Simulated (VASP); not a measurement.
# Bands of LaRu₂Si₂ along high-symmetry lines, by element

LaRu₂Si₂, tetragonal, space group I4/mmm (No. 139); a = 4.220 Å and c = 9.951 Å. Calculated in VASP with the PBEsol functional (8 × 8 × 8 k-points). The size of the dots shows how much of each state lies on each element, as shares of the weight projected on atoms.

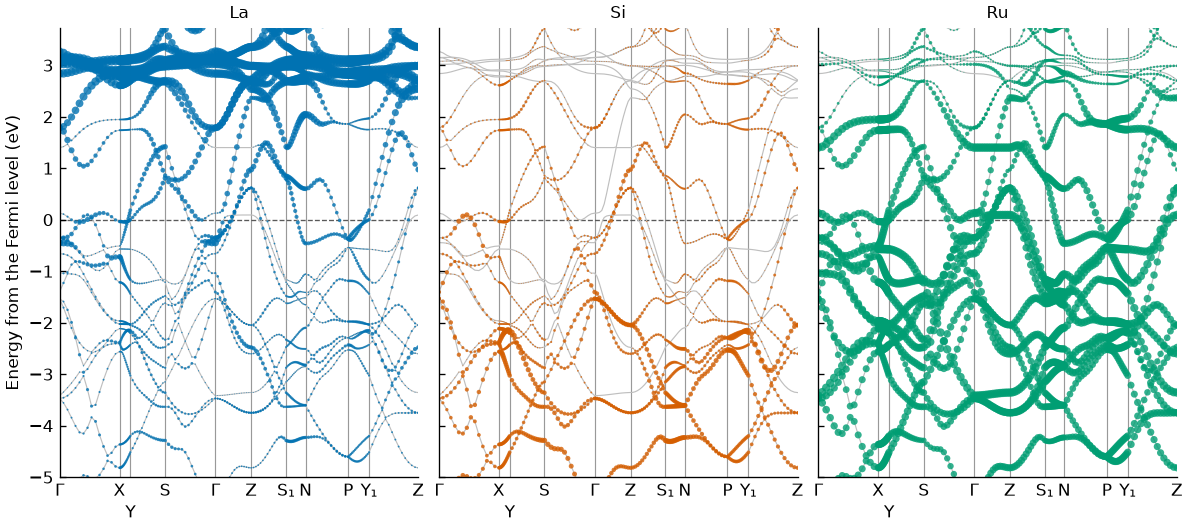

Within 0.3 eV of the Fermi level the states on these lines have 77 % of their weight on Ru, 15 % on La and 7 % on Si. The run leaves out spin–orbit coupling, which splits some of these bands by up to a few tenths of an eV.

Cost of the run (VASP, SCF and bands, PBEsol, LaSi2Ru2, 5 atoms, k-mesh 8×8×8, cutoff 400 eV): 2.2 min of wall time on 4 MPI ranks of Intel Xeon Platinum 8488C (Sapphire Rapids), shared host.
